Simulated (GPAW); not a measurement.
# Cost against accuracy in the optics of GaP, part 2 of 2

Settings are changed, step by step, from a base run on GaP.

GPAW 26.7.0; DFT, LDA, plane-wave PAW (GPAW data sets), scalar-relativistic, RPA, optical limit.

So far. Step 6 (Scissors of 1.2 eV): ε∞ goes from 10.4 to 8.36 and the main peak goes from 4.35 to 5.55 eV, at about the same cost with the bands' step included (this step alone took 7.1 s, against 6.9 s).

### 7. Scissors of 1.6 eV (continued)

The Im ε has structure finer than the step of the table below, so its rows give means over 1 eV, whole bins alone (the curve runs from 0 to 14.0 eV). Peaks (eV: height): base run 2.7: 11.6, 4.3: 27.6, 5.2: 17.3; scissors of 1.6 eV 4.3: 11.6, 6.0: 27.6, 6.8: 17.4.

The runs together. The Im ε by photon energy; means over each step:

```
photon energy (eV)  base run  scissors of 1.6 eV
                 1     0.318              0.0698
                 2      2.37               0.188
                 3      9.52               0.841
                 4      17.7                5.68
                 5      13.5                10.9
                 6      7.54                17.5
                 7      4.75                12.7
                 8      2.78                5.72
                 9      2.00                3.97
                10      1.58                2.44
                11      1.14                1.96
                12     0.815                1.45
                13     0.587               0.956
```

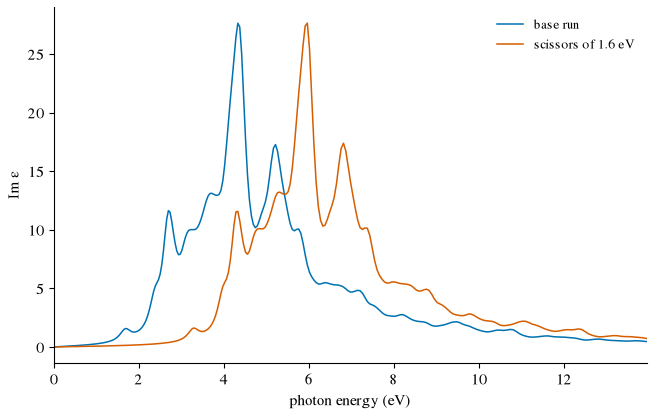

Im ε, plotted against photon energy.

ε∞ goes from 10.4 to 7.87 and the main peak goes from 4.35 to 5.95 eV, at about the same cost with the bands' step included (this step alone took 7 s, against 6.9 s).

### 8. Scissors of 2 eV

Contents of df.py:

```python
from gpaw.response.df import DielectricFunction

df = DielectricFunction('full.gpw', frequencies={'type': 'nonlinear', 'domega0': 0.03, 'omega2': 8},
                        ecut=50,
                        eta=0.15,
                        nbands=36,
                        eshift=2.0,
                        txt='df.txt')
for direction in ['x']:
    df.get_dielectric_function(xc='RPA', direction=direction, filename=f'df_{direction}.csv')
```

The run is started by

```console
OMP_NUM_THREADS=1 python df.py
```

Numbers of over 12 decimals in the logs are rounded to 6 here.

Output:

```text
Using integrator: PointIntegrator
NonLinearFrequencyDescriptor(from 0.000 to 55.235 eV, 478 points)
Nonperiodic BCs:  [False False False]
Using integrator: PointIntegrator
NonLinearFrequencyDescriptor(from 0.000 to 55.235 eV, 478 points)
Nonperiodic BCs:  [False False False]

Calculating chi0 body with:
    Ground state adapter containing:
    Number of spins: 1
    Number of kpoints: 1331
    Number of irreducible kpoints: 56
    Number of completely occupied states: 4
    Number of partially occupied states: 4

    Linear response parametrization:
    q_c: [0.0, 0.0, 0.0]
[...]
Calculating chi0 optical extensions with:
    Ground state adapter containing:
    Number of spins: 1
    Number of kpoints: 1331
    Number of irreducible kpoints: 56
    Number of completely occupied states: 4
    Number of partially occupied states: 4

    Linear response parametrization:
    Number of frequency points: 478
    Planewave cutoff: 50.0
    Number of bands: 36
    Number of planewaves: 27
    Broadening (eta): 0.15
Integrating chi0 head and wings.

Symmetries of q_c:
    Direct symmetries (Uq -> q): 24
    Indirect symmetries (TUq -> q): 24
In total 48 allowed symmetries.

56 groups of equivalent kpoints. 95.792637% reduction.

Integral kind: spectral function wings
```

Wall time 7.2 s (1 thread of Arm Neoverse N1, shared host); peak memory 0.21 GiB.

Numbers from this step:

- electronic dielectric constant ε∞, mean over x, y and z (by symmetry where fewer were run): 7.451
- main peak of Im epsilon, first axis: 6.345 eV

The Im ε has structure finer than the step of the table below, so its rows give means over 0.5 eV, whole bins alone (the curve runs from 0 to 14.0 eV). Peaks (eV: height): base run 2.70: 11.6, 4.33: 27.6, 5.22: 17.3; scissors of 2 eV 4.70: 11.6, 6.33: 27.7, 7.21: 17.4.

The runs together. Im ε against photon energy; means over each step:

```csv
photon energy (eV),base run,scissors of 2 eV
0.5,0.108,0.0259
1.0,0.274,0.0544
1.5,0.943,0.0891
2.0,1.69,0.136
2.5,7.08,0.208
3.0,9.19,0.351
3.5,11.4,1.00
4.0,16.5,1.74
4.5,19.1,7.14
5.0,13.4,9.26
5.5,12.3,11.5
6.0,7.19,16.6
6.5,5.37,19.2
7.0,4.85,13.5
7.5,3.63,12.5
8.0,2.70,7.32
8.5,2.31,5.47
9.0,1.88,4.95
9.5,2.02,3.72
10.0,1.48,2.76
10.5,1.41,2.38
11.0,1.12,1.93
11.5,0.897,2.08
12.0,0.830,1.54
12.5,0.649,1.46
13.0,0.604,1.16
13.5,0.519,0.930
```

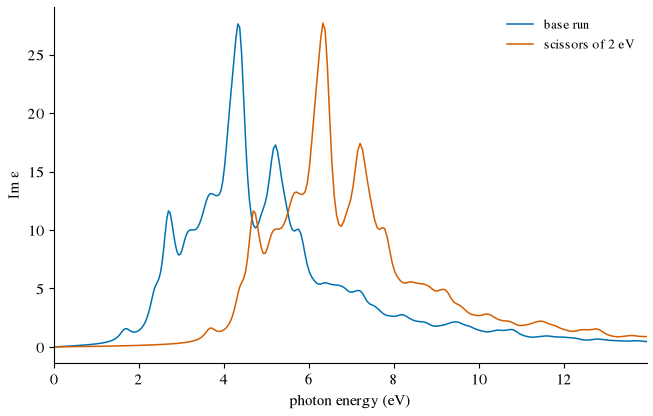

Im ε, plotted against photon energy.

ε∞ goes from 10.4 to 7.45 and the main peak goes from 4.35 to 6.35 eV, at about the same cost with the bands' step included (this step alone took 7.2 s, against 6.9 s).

### 9. Cost and result

Times include the step that made the bands; memory is that of the last step alone.

Times are for 1 thread of Arm Neoverse N1, shared host. The series side by side:

```csv
no.,run,"electronic dielectric constant ε∞, mean over x, y and z (by symmetry where fewer were run)","main peak of Im epsilon, first axis (eV)",time,memory (GiB)
1,"dielectric function, RPA",10.44,4.348,80 s,0.21
2,scissors of 0.4 eV,9.615,4.746,80 s,0.21
3,scissors of 0.8 eV,8.935,5.149,80 s,0.21
4,scissors of 1.2 eV,8.362,5.548,80 s,0.21
5,scissors of 1.6 eV,7.873,5.949,80 s,0.21
6,scissors of 2 eV,7.451,6.345,80 s,0.21
```

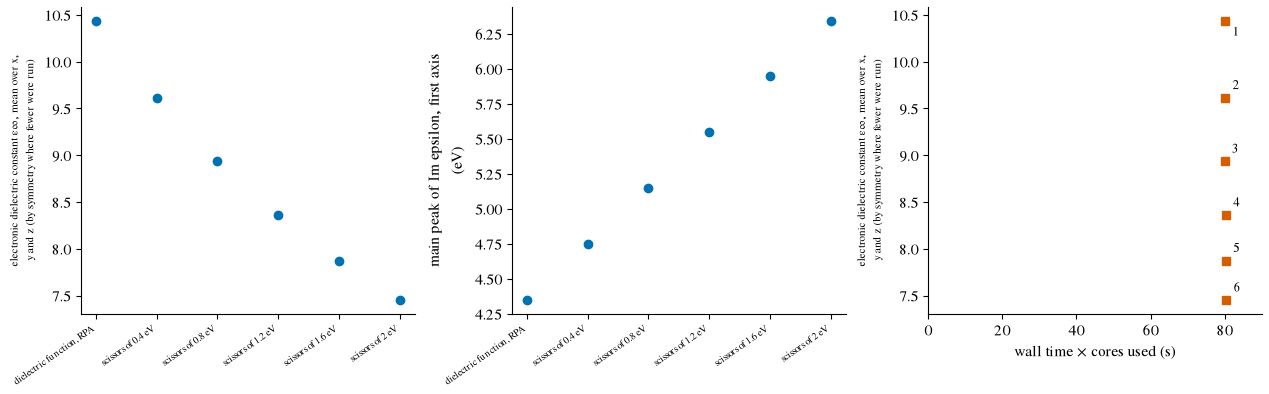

The series as plots; the last panel sets the first result against cost, with the runs numbered as in the table.

### 10. Summary of results

| Quantity | Value |
| --- | --- |
| electronic dielectric constant ε∞, mean over x, y and z (by symmetry where fewer were run) (RPA) | 10.4 |
| main peak of Im epsilon, first axis | 4.35 eV |

ε∞ moves most in “scissors of 2 eV” (-29 %), “scissors of 1.6 eV” (-25 %) and “scissors of 1.2 eV” (-20 %). On the mesh the gap is 1.47 eV and the least direct gap 1.69 eV, so on this mesh the band edges lie at different points. Across the runs of step 9 the electronic dielectric constant ε∞, mean over x, y and z (by symmetry where fewer were run) runs from 7.45 (scissors of 2 eV) to 10.4 (dielectric function, RPA). Excitons and phonon-assisted transitions are missing; LDA gaps are as a rule too small, which pulls the onset down and ε∞ up. The sum runs over mesh points, so small or evenly spaced maxima can still be ripples of the mesh.

[Machine, clock and banner lines and Python warnings are left out of the logs.]

[Logs are printed without paths, hosts, clocks, repeated set-up lines and the standing remarks that a program may print on its own settings, such as how far it seeks lower states.]

[Hosts, paths, dates, database ids (printed as entryN), source tags and the programs' standing remarks are cut or masked in the printed files.]
